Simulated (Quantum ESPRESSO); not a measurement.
# PrVO₄ seen along its three axes

PrVO₄ in the tetragonal space group I4₁/amd, a = 7.316 Å and c = 6.392 Å. The picture shows the structure after relaxing cell and atoms with LDA in Quantum ESPRESSO.

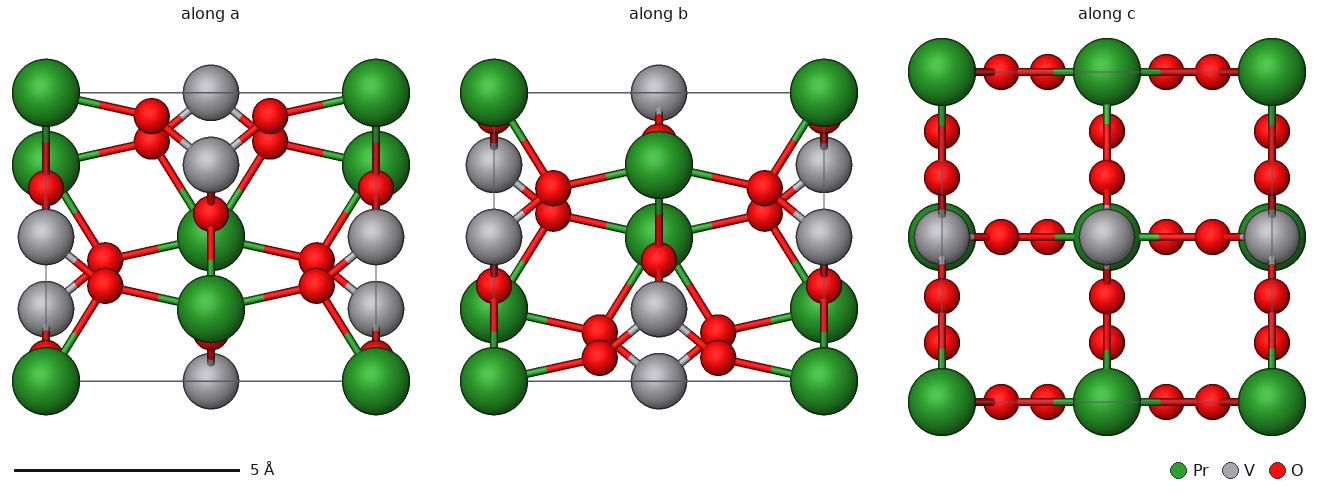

Down c the outline of the cell is a square, 7.32 Å on a side. The other two views show the cell's height c = 6.39 Å.

Atoms that lie behind one another merge in such a view: the 47 balls drawn show at 29 places down a, 29 places down b and 33 places down c.

Cost of the run (Quantum ESPRESSO's pw.x, cell relaxation, LDA, spin-polarised, PrVO4, 12 atoms, k-mesh 4×4×4, cutoff 1224.5 eV): 29 min of wall time on 4 MPI ranks of Arm Neoverse V2, shared host.

[This study's Quantum ESPRESSO runs used version 7.5.]
